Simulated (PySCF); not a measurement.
**PBE/aug-cc-pVDZ run of CH4O2Se (SMILES C[Se](=O)O)**

Aim: the vertical singlet–triplet gap of CH4O2Se at PBE/aug-cc-pVDZ, from 2 runs. The job is set up through a Python script.

Program for the calculation: PySCF 2.14.0.

**1. Starting point**

CH4O2Se: 8 atoms, total charge 0, spin state singlet. SMILES: `C[Se](=O)O`. The shape comes from GFN2-xTB, which is rough for such elements, and wasn't checked as a minimum. This is one conformer, not always the lowest.

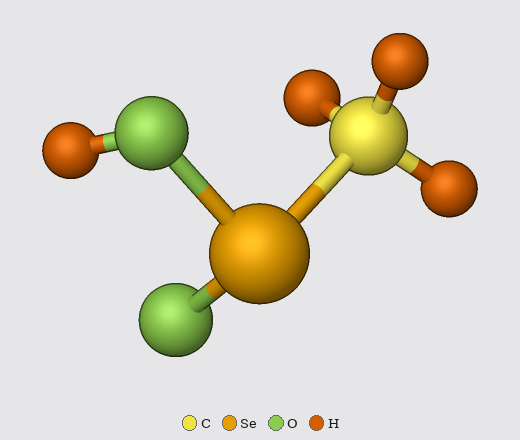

The structure, seen from a chosen angle (carbon yellow, selenium amber, oxygen green, hydrogen orange).

**2. A single-point energy at PBE/aug-cc-pVDZ**

The input, calc.py:

```python
from pyscf import gto, dft

mol = gto.M(
    atom='''
C      0.351780     0.972630    -0.448290
Se     0.096800    -0.253260     1.066440
O      1.103100    -1.443230     0.767020
O     -1.467030    -0.945000     0.472690
H      1.220910     1.592900    -0.245680
H     -0.537050     1.583550    -0.555110
H      0.521750     0.362730    -1.332110
H     -1.290260    -1.870320     0.275050
''',
    verbose=4,
    spin=0,
    basis='aug-cc-pvdz',
    max_memory=1860,
)

mf = dft.RKS(mol)
mf.xc = 'pbe'
mf.conv_tol = 1e-10
mf.grids.level = 5
mf.kernel()
if not mf.converged:
    mf = mf.newton().run(mf.mo_coeff, mf.mo_occ)

e_final = mf.e_tot
print(f'total energy: {e_final:.8f} hartree')
```

Run with:

```sh
$ OMP_NUM_THREADS=1 python calc.py
```

Output:

```text
PySCF version 2.14.0

[INPUT] num. atoms = 8
[INPUT] num. electrons = 60
[INPUT] charge = 0
[INPUT] spin (= nelec alpha-beta = 2S) = 0
[INPUT] symmetry False subgroup None
[INPUT] Mole.unit = angstrom
[INPUT] Symbol           X                Y                Z      unit          X                Y                Z       unit  Magmom
[INPUT]  1 C      0.351780000000   0.972630000000  -0.448290000000 AA    0.664767856099   1.838004320536  -0.847145324381 Bohr   0.0
[INPUT]  2 Se     0.096800000000  -0.253260000000   1.066440000000 AA    0.182925488858  -0.478592038307   2.015279528281 Bohr   0.0
[INPUT]  3 O      1.103100000000  -1.443230000000   0.767020000000 AA    2.084556888008  -2.727309434756   1.449457732064 Bohr   0.0
[INPUT]  4 O     -1.467030000000  -0.945000000000   0.472690000000 AA   -2.772284916521  -1.785791187714   0.893254641821 Bohr   0.0
[INPUT]  5 H      1.220910000000   1.592900000000  -0.245680000000 AA    2.307185522743   3.010144743820  -0.464267914283 Bohr   0.0
[INPUT]  6 H     -0.537050000000   1.583550000000  -0.555110000000 AA   -1.014877415198   2.992475804555  -1.049005869007 Bohr   0.0
[INPUT]  7 H      0.521750000000   0.362730000000  -1.332110000000 AA    0.985964605492   0.685460357163  -2.517323067794 Bohr   0.0
[INPUT]  8 H     -1.290260000000  -1.870320000000   0.275050000000 AA   -2.438238029481  -3.534392565297   0.519769170562 Bohr   0.0

nuclear repulsion = 310.544596916486
number of shells = 53
number of NR pGTOs = 235
number of NR cGTOs = 141
basis = aug-cc-pvdz
ecp = {}

******** <class 'pyscf.dft.rks.RKS'> ********
method = RKS
initial guess = minao
damping factor = 0
level_shift factor = 0
DIIS = <class 'pyscf.scf.diis.CDIIS'>
diis_start_cycle = 1
diis_space = 8
diis_damp = 0
SCF conv_tol = 1e-10
SCF conv_tol_grad = None
SCF max_cycles = 50
direct_scf = True
direct_scf_tol = 1e-13
XC library pyscf.dft.libxc version 7.0.0
    S. Lehtola, C. Steigemann, M. J.T. Oliveira, and M. A.L. Marques.,  SoftwareX 7, 1–5 (2018)
XC functionals = pbe
    J. P. Perdew, K. Burke, and M. Ernzerhof.,  Phys. Rev. Lett. 77, 3865 (1996)
    J. P. Perdew, K. Burke, and M. Ernzerhof.,  Phys. Rev. Lett. 78, 1396 (1997)
    J. P. Perdew, K. Burke, and M. Ernzerhof.,  Phys. Rev. Lett. 77, 3865 (1996)
    J. P. Perdew, K. Burke, and M. Ernzerhof.,  Phys. Rev. Lett. 78, 1396 (1997)
radial grids:
    Treutler-Ahlrichs [JCP 102, 346 (1995); DOI:10.1063/1.469408] (M4) radial grids

becke partition: Becke, JCP 88, 2547 (1988); DOI:10.1063/1.454033
pruning grids: <function nwchem_prune>
grids dens level: 5
symmetrized grids: False
atomic radii adjust function: <function treutler_atomic_radii_adjust>
small_rho_cutoff = 0
Set gradient conv threshold to 1e-05
Initial guess from minao.
tot grids = 267832
init E= -2591.46984477646
  HOMO = -0.298986029789041  LUMO = -0.0954305204255967  gap/eV = 5.53903
cycle= 1 E= -2591.59062434665  delta_E= -0.121  |g|= 1.22  |ddm|=  3.6
  HOMO = -0.0655887931695407  LUMO = -0.0210070750529865  gap/eV = 1.21313
cycle= 2 E= -2588.19652483229  delta_E= 3.39  |g|= 3.56  |ddm|= 4.36
  HOMO = -0.201925791375458  LUMO = -0.0604478493173013  gap/eV = 3.84981
cycle= 3 E= -2591.61747457759  delta_E= -3.42  |g|= 1.09  |ddm|= 4.09
  HOMO = -0.222692711202706  LUMO = -0.0689350117514591  gap/eV = 4.18396
cycle= 4 E= -2591.87810217132  delta_E= -0.261  |g|= 0.291  |ddm|= 1.18
  HOMO = -0.22415574605525  LUMO = -0.0649892824625096  gap/eV = 4.33114
cycle= 5 E= -2591.88356257954  delta_E= -0.00546  |g|= 0.215  |ddm|= 0.455
  HOMO = -0.219605895591955  LUMO = -0.0672657713741192  gap/eV = 4.14539
cycle= 6 E= -2591.89485811647  delta_E= -0.0113  |g|= 0.0471  |ddm|= 0.259
  HOMO = -0.220293653492463  LUMO = -0.0654673294519617  gap/eV = 4.21304
cycle= 7 E= -2591.89540861214  delta_E= -0.00055  |g|= 0.0162  |ddm|= 0.0604
  HOMO = -0.221277276122249  LUMO = -0.0660191836683146  gap/eV = 4.22479
cycle= 8 E= -2591.89547046488  delta_E= -6.19e-05  |g|= 0.00306  |ddm|= 0.019
  HOMO = -0.221260777300757  LUMO = -0.0659130652786262  gap/eV = 4.22723
cycle= 9 E= -2591.89547217567  delta_E= -1.71e-06  |g|= 0.00107  |ddm|= 0.00266
  HOMO = -0.22141010227039  LUMO = -0.0660354229797058  gap/eV = 4.22796
cycle= 10 E= -2591.89547239798  delta_E= -2.22e-07  |g|= 0.000378  |ddm|= 0.00122
  HOMO = -0.221365561801429  LUMO = -0.0659877129427264  gap/eV = 4.22805
cycle= 11 E= -2591.89547243308  delta_E= -3.51e-08  |g|= 5.65e-05  |ddm|= 0.000476
  HOMO = -0.221370171038454  LUMO = -0.06599026053301  gap/eV = 4.22810
cycle= 12 E= -2591.89547243394  delta_E= -8.67e-10  |g|= 8.04e-06  |ddm|= 7.91e-05
  HOMO = -0.221369731148343  LUMO = -0.065989993794163  gap/eV = 4.22810
cycle= 13 E= -2591.89547243394  delta_E= 3.64e-12  |g|= 6.73e-06  |ddm|= 1.85e-05
  HOMO = -0.221369490763413  LUMO = -0.0659900680752914  gap/eV = 4.22809
Extra cycle  E= -2591.89547243389  delta_E= 5.41e-11  |g|= 1.75e-05  |ddm|= 2.52e-05
converged SCF energy = -2591.89547243389
total energy: -2591.89547243 hartree
```

Wall time 47 s (1 thread of Arm Neoverse V1, shared host); peak memory 0.94 GiB.

**3. The triplet, same level**

The input, input.py:

```python
from pyscf import gto, dft

mol = gto.Mole()
mol.atom = '''
C      0.351780     0.972630    -0.448290
Se     0.096800    -0.253260     1.066440
O      1.103100    -1.443230     0.767020
O     -1.467030    -0.945000     0.472690
H      1.220910     1.592900    -0.245680
H     -0.537050     1.583550    -0.555110
H      0.521750     0.362730    -1.332110
H     -1.290260    -1.870320     0.275050
'''
mol.basis = 'aug-cc-pvdz'
mol.charge = 0
mol.spin = 2
mol.max_memory = 1860
mol.verbose = 3
mol.build()

ks = dft.UKS(mol)
ks.xc = 'pbe'
ks.conv_tol = 1e-10
ks.grids.level = 5
ks.kernel()
if not ks.converged:
    ks = ks.newton().run(ks.mo_coeff, ks.mo_occ)

energy = ks.e_tot
print('Final energy', energy)
```

Run with:

```sh
$ OMP_NUM_THREADS=1 python input.py
```

Output:

```text
WARN: HOMO -0.0954305204255963 >= LUMO -0.298986029789039

WARN: HOMO -0.0364865364484825 >= LUMO -0.0521001181158822

WARN: HOMO -0.0934393640118549 >= LUMO -0.228392715754171

WARN: HOMO -0.0870913616261424 >= LUMO -0.208854855083782

WARN: HOMO -0.0714870749815057 >= LUMO -0.220409962785151

WARN: HOMO -0.0833817951145135 >= LUMO -0.223433597456849

WARN: HOMO -0.0824495135535219 >= LUMO -0.225784822033173

WARN: HOMO -0.0808229414193913 >= LUMO -0.22336662664054

WARN: HOMO -0.0815299907638636 >= LUMO -0.223864411213764

WARN: HOMO -0.081284034638287 >= LUMO -0.223617229856375

WARN: HOMO -0.0813679995073255 >= LUMO -0.223704637645021

WARN: HOMO -0.0813499120414072 >= LUMO -0.223693751077285

WARN: HOMO -0.0813529248186646 >= LUMO -0.223696730207787

WARN: HOMO -0.0813521105450694 >= LUMO -0.223695486741646

WARN: HOMO -0.0813525720230626 >= LUMO -0.223696228926539

WARN: HOMO -0.08135235923706 >= LUMO -0.223696048307457

WARN: HOMO -0.0813523544681991 >= LUMO -0.223696004309546

converged SCF energy = -2591.74606076215  <S^2> = 2.0032673  2S+1 = 3.0021774
Final energy -2591.746060762151
```

It took 1.7 min on 1 thread of Arm Neoverse V1, shared host; peak memory 0.96 GiB.

**4. Results**

Level: PBE/aug-cc-pVDZ.

| quantity | value |
| --- | --- |
| singlet: total energy | -2591.89547 Eh |
| singlet: dipole moment | 2.27 D |
| singlet: HOMO energy | -6.02 eV |
| singlet: LUMO energy | -1.80 eV |
| singlet: HOMO–LUMO gap | 4.23 eV |
| triplet: total energy | -2591.74606 Eh |
| triplet: dipole moment | 2.38 D |
| triplet: HOMO energy (highest over α and β) | -2.21 eV |
| triplet: ⟨S²⟩ | 2.003 |
| vertical energy of the triplet above the singlet | 4.066 eV |

At this shape the triplet lies 4.07 eV (392 kJ/mol) above the singlet. Mulliken charges (singlet) run from -0.82 on O3 to +1.41 on Se2; in a basis this large or diffuse they mean little. Mulliken charges (triplet) run from -0.67 on O3 to +1.06 on Se2; in a basis this large or diffuse they mean little.
